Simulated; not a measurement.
# Phonon calculation, with input and output: SrGaSnH (part 1 of 2)

SrGaSnH (4 atoms in the cell), computed with DFT, r2SCAN, PAW with the program's default frozen-core files, scalar-relativistic; harmonic phonons by finite displacements, no spin polarisation.

The structure derives from an entry of the Crystallography Open Database. It belongs to a series of runs on one base structure; here: zone-centre phonons by PAW. Figures and captions count atoms from 1; the log counts them from 0 in places.

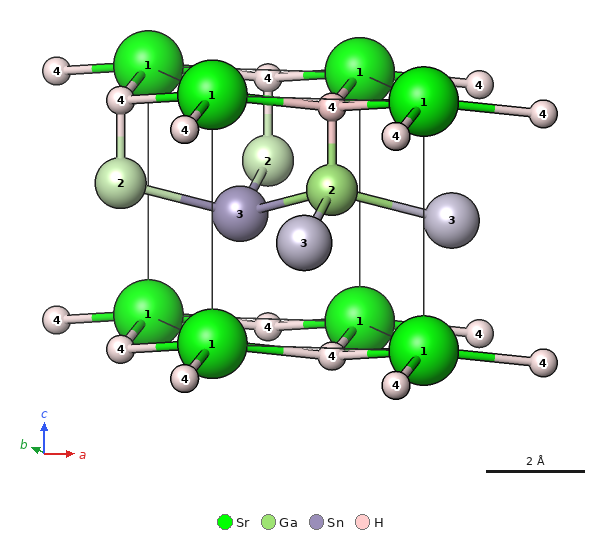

**Figure 1.** The input geometry (ball-and-stick view of the cell of the calculation, seen slightly off an axis; neighbours outside the cell are drawn fainter; atoms are numbered from 1 in the order of the input). An atom can appear more than once, as a periodic image.

### Key numbers

| quantity | value |
| --- | --- |
| outcome | converged |
| space group (tolerance 0.01 Å) | P3m1 (156) |
| electrons treated | 38 |
| free energy | −13402.1915 eV |
| Fermi energy | 8.548 eV |
| gap on the k-point mesh | 0.76 eV |
| largest force (length of the vector) | 0.010 eV/Å |
| hardware | 1 thread of Intel Xeon @ 2.90GHz (Ice Lake), 64 GiB of memory available, shared host |
| wall time | 2.9 min |
| peak memory | 0.84 GiB |

### Input file
```yaml
crystal:
  lattice:
    - [4.4479421684, 0.0, 0.0]
    - [-2.2239710842, 3.8520309124, 0.0]
    - [0.0, 0.0, 5.16106221275]
  atoms:
    - { symbol: Sr, position: [0.0, 0.0, 0.002459829528] }
    - { symbol: Ga, position: [0.666666666667, 0.333333333333, 0.59948751412] }
    - { symbol: Sn, position: [0.333333333333, 0.666666666667, 0.455495497838] }
    - { symbol: H, position: [0.666666666667, 0.333333333333, 0.931857158515] }
kpoints:
  mp_grid: { grid: [6, 6, 4] }
scf:
  occupations: { method: fixed }
hamiltonian:
  xc: r2scan
  pseudopotentials: { kind: paw }
phonons:
  supercell: [1, 1, 1]
```

Launch command:
```bash
dft run input.yaml --threads 1 --pin off --max-ram 3072MiB --backend cpu --events-out ev --progress --plain --runs-dir out
```

### Output
```
Engine: dft, x86_64-unknown-linux-gnu
Pseudopotentials: kind: paw
Pseudopotential: Sr, paw, valence charge 10, recommended cutoff 500 eV (meta_gga), Sr.paw
Pseudopotential: Ga, paw, valence charge 13, recommended cutoff 500 eV (meta_gga), Ga.paw
Pseudopotential: Sn, paw, valence charge 14, recommended cutoff 500 eV (meta_gga), Sn.paw
Pseudopotential: H, paw, valence charge 1, recommended cutoff 500 eV (meta_gga), H.paw
Functional definition: r2SCAN
  parameter k0 = 0.174
  parameter k1 = 0.065
  parameter a1 = 4.9479
  exchange = r2scan_x(k0 = k0, k1 = k1, a1 = a1)
  correlation = r2scan_c
Crystal: 4 atoms, lattice volume = 88.428 Å³
Basis set: ecut = 500 eV, 2257 PW (Γ), exchange–correlation on 180×180×200 points (125 copies of the dense FFT grid, shifted against one another)
Bands: 23, of which v1, the nominal top of the filled ones, is band 19 counted from 1 (18 counted from 0)
Symmetry: 6 space group operations
k-points: 24 of 144 (time reversal used)
Non-local potential: Sr, projectors of the file, l = 0: 3, l = 1: 2, l = 2: 2
Non-local potential: Ga, projectors of the file, l = 0: 2, l = 1: 2, l = 2: 3, l = 3: 1
Non-local potential: Sn, projectors of the file, l = 0: 2, l = 1: 2, l = 2: 2, l = 3: 2
Non-local potential: H, projectors of the file, l = 0: 2, l = 1: 1
PAW form: soft (Blöchl's): semilocal exchange-correlation on the pseudo side does not see the compensation charge
PAW frozen core: Sr, regenerated for the run's functional (the file was generated under x = pbe(κ = 0.804, μ = 0.2195149727645171), c = pbe(β = 0.06672455060314922))
PAW frozen core: Ga, regenerated for the run's functional (the file was generated under x = pbe(κ = 0.804, μ = 0.2195149727645171), c = pbe(β = 0.06672455060314922))
PAW frozen core: Sn, regenerated for the run's functional (the file was generated under x = pbe(κ = 0.804, μ = 0.2195149727645171), c = pbe(β = 0.06672455060314922))
PAW one-centre angular grid: Sr, 302 points (default); XC on 160 Gauss nodes
PAW one-centre angular grid: Ga, 590 points (default); XC on 160 Gauss nodes
PAW one-centre angular grid: Sn, 590 points (default); XC on 249 of its mesh's 2787 points in the sphere
PAW one-centre angular grid: H, 302 points (default); XC on 160 Gauss nodes
Initial density: superposition of atomic densities (neutral atoms: chi_scale 0, normalization atom), corrected by the library's trained network
Initial wavefunctions: pseudopotential atomic-orbital guess
Functional: x = r2scan, c = r2scan; τ floored in thin density (d = 2e-4 eV/Å³)
SCF iter   1: F=—  HF=-13402.143264 eV  |F-HF|=—  |Δ(HF+E_count)|=         —  Δρ=6.05e-3  dr2=3.11e-2  dr2_τ=1.09e-2  ethr=1.77e-3  ⟨swp⟩=5.7  Hψ=2462  notcnv=0  defer=30
preconditioner: auto → Resta (q_TF=auto, 2.370 Å⁻¹)  ε∞=2.8  [insulator: Δε(μ)=0.779 eV  Ē_g=17.590 eV  n_scr=20 (ndim 8)  ℏωp=23.7 eV  f_vac=0.000  ε∞_Penn≈2.8]
SCF iter   2: F=—  HF=-13402.191711 eV  |F-HF|=—  |Δ(HF+E_count)|=   4.84e-2  Δρ=2.47e-3  dr2=6.73e-3  dr2_τ=2.65e-4  ethr=8.18e-5  ⟨swp⟩=3.2  Hψ=1171  notcnv=0  defer=45
SCF iter   3: F=—  HF=-13402.191280 eV  |F-HF|=—  |Δ(HF+E_count)|=   4.31e-4  Δρ=1.57e-3  dr2=2.08e-3  dr2_τ=8.32e-5  ethr=1.77e-5  ⟨swp⟩=3.0  Hψ=884  notcnv=0  defer=45
SCF iter   4: F=—  HF=-13402.191437 eV  |F-HF|=—  |Δ(HF+E_count)|=   1.57e-4  Δρ=2.81e-4  dr2=5.49e-5  dr2_τ=2.75e-6  ethr=5.46e-6  ⟨swp⟩=3.2  Hψ=982  notcnv=0  defer=45
SCF iter   5: F=—  HF=-13402.191464 eV  |F-HF|=—  |Δ(HF+E_count)|=   2.72e-5  Δρ=8.41e-5  dr2=7.04e-6  dr2_τ=3.87e-7  ethr=1.44e-7  ⟨swp⟩=2.2  Hψ=1006  notcnv=0  defer=45
SCF iter   6: F=—  HF=-13402.191464 eV  |F-HF|=—  |Δ(HF+E_count)|=   3.54e-7  Δρ=1.83e-5  dr2=3.32e-7  dr2_τ=8.22e-9  ethr=1.85e-8  ⟨swp⟩=2.0  Hψ=984  notcnv=0  defer=38
SCF iter   7: F=—  HF=-13402.191461 eV  |F-HF|=—  |Δ(HF+E_count)|=   3.18e-6  Δρ=4.10e-6  dr2=1.72e-8  dr2_τ=6.94e-10  ethr=8.72e-10  ⟨swp⟩=2.0  Hψ=986  notcnv=0  defer=22
SCF iter   8: F=—  HF=-13402.191461 eV  |F-HF|=—  |Δ(HF+E_count)|=   1.21e-8  Δρ=9.97e-7  dr2=1.01e-9  dr2_τ=2.17e-11  ethr=4.53e-11  ⟨swp⟩=2.0  Hψ=959  notcnv=0  defer=22
SCF iter   9: F=-13402.191461 eV  HF=-13402.191461 eV  |F-HF|=3.64e-12  |Δ(HF+E_count)|=  7.09e-10  Δρ=2.17e-7  dr2=3.20e-11  dr2_τ=3.03e-12  ethr=1.00e-12  ⟨swp⟩=8.2  Hψ=3955  notcnv=0
SCF 1 converged in 9 iterations: F = -13402.191461 eV  dr2 = 3.20e-11
  greatest PAW one-centre occupation: 0.993 electrons in one spin orbital (limit 2), on the Ga atom at site 1 (counted from 0), in its partial waves of l = 2
Initial density: handed on by an earlier stage of this run
Initial wavefunctions: those handed on with the density
iter 1 solved again at ethr=1.00e-12 eV; its pass at ethr=3.10e-3 eV (dr2=3.21e-11 eV) is discarded
SCF iter   1: F=—  HF=-13402.191461 eV  |F-HF|=—  |Δ(HF+E_count)|=         —  Δρ=2.17e-7  dr2=3.19e-11  dr2_τ=3.02e-12  ethr=1.00e-12  ⟨swp⟩=2.4  Hψ=2379  notcnv=0
preconditioner: auto → Resta (q_TF=auto, 2.370 Å⁻¹)  ε∞=2.8  [insulator: Δε(μ)=0.758 eV  Ē_g=17.466 eV  n_scr=20 (ndim 8)  ℏωp=23.7 eV  f_vac=0.000  ε∞_Penn≈2.8]
SCF iter   2: F=-13402.191461 eV  HF=-13402.191461 eV  |F-HF|=1.46e-11  |Δ(HF+E_count)|=  1.82e-12  Δρ=1.29e-7  dr2=1.00e-11  dr2_τ=2.38e-13  ethr=1.00e-12  ⟨swp⟩=4.5  Hψ=1813  notcnv=0
SCF 2 converged in 2 iterations: F = -13402.191461 eV  dr2 = 1.00e-11
Symmetry: 2 space group operations
k-points: 47 of 144 (time reversal used)
iter 1 solved again at ethr=5.94e-8 eV; its pass at ethr=3.10e-3 eV (dr2=2.26e-5 eV) is discarded
SCF iter   1: F=—  HF=-13402.191447 eV  |F-HF|=—  |Δ(HF+E_count)|=         —  Δρ=4.42e-5  dr2=5.84e-6  dr2_τ=5.59e-8  ethr=5.94e-8  ⟨swp⟩=3.0  Hψ=5679  notcnv=0  defer=91
preconditioner: auto → Resta (q_TF=auto, 2.370 Å⁻¹)  ε∞=2.8  [insulator: Δε(μ)=0.756 eV  Ē_g=17.466 eV  n_scr=20 (ndim 8)  ℏωp=23.7 eV  f_vac=0.000  ε∞_Penn≈2.8]
SCF iter   2: F=—  HF=-13402.191448 eV  |F-HF|=—  |Δ(HF+E_count)|=   5.46e-7  Δρ=2.07e-5  dr2=9.02e-7  dr2_τ=1.81e-8  ethr=1.54e-8  ⟨swp⟩=2.2  Hψ=1406  notcnv=0  defer=83
SCF iter   3: F=—  HF=-13402.191447 eV  |F-HF|=—  |Δ(HF+E_count)|=   8.53e-7  Δρ=6.97e-6  dr2=7.07e-8  dr2_τ=2.77e-9  ethr=2.37e-9  ⟨swp⟩=2.2  Hψ=1397  notcnv=0  defer=48
SCF iter   4: F=—  HF=-13402.191447 eV  |F-HF|=—  |Δ(HF+E_count)|=   2.40e-8  Δρ=3.05e-6  dr2=7.63e-9  dr2_τ=2.00e-10  ethr=1.86e-10  ⟨swp⟩=2.1  Hψ=1701  notcnv=0  defer=48
SCF iter   5: F=—  HF=-13402.191447 eV  |F-HF|=—  |Δ(HF+E_count)|=  3.80e-10  Δρ=1.03e-6  dr2=9.56e-10  dr2_τ=4.73e-11  ethr=2.01e-11  ⟨swp⟩=2.0  Hψ=1576  notcnv=0  defer=48
SCF iter   6: F=—  HF=-13402.191447 eV  |F-HF|=—  |Δ(HF+E_count)|=  2.56e-10  Δρ=3.09e-7  dr2=6.35e-11  dr2_τ=2.37e-12  ethr=2.51e-12  ⟨swp⟩=2.0  Hψ=1923  notcnv=0  defer=48
SCF iter   7: F=-13402.191447 eV  HF=-13402.191447 eV  |F-HF|=3.64e-12  |Δ(HF+E_count)|=  4.73e-11  Δρ=6.31e-8  dr2=5.81e-12  dr2_τ=8.45e-14  ethr=1.00e-12  ⟨swp⟩=6.0  Hψ=5874  notcnv=0
SCF 3 converged in 7 iterations: F = -13402.191447 eV  dr2 = 5.81e-12
iter 1 solved again at ethr=3.54e-12 eV; its pass at ethr=3.10e-3 eV (dr2=1.34e-9 eV) is discarded
SCF iter   1: F=—  HF=-13402.191458 eV  |F-HF|=—  |Δ(HF+E_count)|=         —  Δρ=8.20e-7  dr2=3.26e-10  dr2_τ=2.52e-8  ethr=3.54e-12  ⟨swp⟩=3.4  Hψ=5854  notcnv=0  defer=47
SCF iter   2: F=—  HF=-13402.191458 eV  |F-HF|=—  |Δ(HF+E_count)|=   8.71e-9  Δρ=4.70e-7  dr2=9.16e-11  dr2_τ=4.92e-12  ethr=1.00e-12  ⟨swp⟩=2.0  Hψ=1974  notcnv=0  defer=47
SCF iter   3: F=—  HF=-13402.191458 eV  |F-HF|=—  |Δ(HF+E_count)|=  2.55e-11  Δρ=9.85e-8  dr2=7.95e-12  dr2_τ=3.08e-12  ethr=1.00e-12  ⟨swp⟩=1.0  Hψ=1091  notcnv=0  defer=47
SCF iter   4: F=-13402.191458 eV  HF=-13402.191458 eV  |F-HF|=0.00e0  |Δ(HF+E_count)|=    0.00e0  Δρ=4.63e-8  dr2=1.96e-12  dr2_τ=3.82e-13  ethr=1.00e-12  ⟨swp⟩=6.6  Hψ=5138  notcnv=0
SCF 4 converged in 4 iterations: F = -13402.191458 eV  dr2 = 1.96e-12
iter 1 solved again at ethr=7.02e-8 eV; its pass at ethr=3.10e-3 eV (dr2=2.67e-5 eV) is discarded
SCF iter   1: F=—  HF=-13402.191436 eV  |F-HF|=—  |Δ(HF+E_count)|=         —  Δρ=4.02e-5  dr2=2.38e-6  dr2_τ=7.59e-8  ethr=7.02e-8  ⟨swp⟩=3.1  Hψ=5608  notcnv=0  defer=90
preconditioner: auto → Resta (q_TF=auto, 2.370 Å⁻¹)  ε∞=2.8  [insulator: Δε(μ)=0.753 eV  Ē_g=17.467 eV  n_scr=20 (ndim 8)  ℏωp=23.7 eV  f_vac=0.000  ε∞_Penn≈2.8]
SCF iter   2: F=—  HF=-13402.191435 eV  |F-HF|=—  |Δ(HF+E_count)|=   9.41e-7  Δρ=2.05e-5  dr2=4.65e-7  dr2_τ=9.08e-9  ethr=6.26e-9  ⟨swp⟩=2.1  Hψ=1925  notcnv=0  defer=72
SCF iter   3: F=—  HF=-13402.191436 eV  |F-HF|=—  |Δ(HF+E_count)|=   1.32e-7  Δρ=5.31e-6  dr2=2.51e-8  dr2_τ=1.05e-9  ethr=1.22e-9  ⟨swp⟩=2.0  Hψ=1316  notcnv=0  defer=72
SCF iter   4: F=—  HF=-13402.191436 eV  |F-HF|=—  |Δ(HF+E_count)|=   2.18e-8  Δρ=1.32e-6  dr2=1.44e-9  dr2_τ=3.16e-11  ethr=6.59e-11  ⟨swp⟩=2.0  Hψ=1683  notcnv=0  defer=72
SCF iter   5: F=—  HF=-13402.191436 eV  |F-HF|=—  |Δ(HF+E_count)|=   1.24e-9  Δρ=7.45e-7  dr2=3.57e-10  dr2_τ=5.15e-12  ethr=3.80e-12  ⟨swp⟩=2.0  Hψ=1575  notcnv=0  defer=72
SCF iter   6: F=—  HF=-13402.191436 eV  |F-HF|=—  |Δ(HF+E_count)|=  3.26e-10  Δρ=1.96e-7  dr2=2.58e-11  dr2_τ=6.73e-13  ethr=1.00e-12  ⟨swp⟩=2.0  Hψ=1551  notcnv=0  defer=72
SCF iter   7: F=-13402.191436 eV  HF=-13402.191436 eV  |F-HF|=0.00e0  |Δ(HF+E_count)|=  2.18e-11  Δρ=4.07e-8  dr2=1.29e-12  dr2_τ=1.42e-13  ethr=1.00e-12  ⟨swp⟩=7.0  Hψ=5630  notcnv=0
SCF 5 converged in 7 iterations: F = -13402.191436 eV  dr2 = 1.29e-12
iter 1 solved again at ethr=2.03e-12 eV; its pass at ethr=3.10e-3 eV (dr2=7.70e-10 eV) is discarded
```
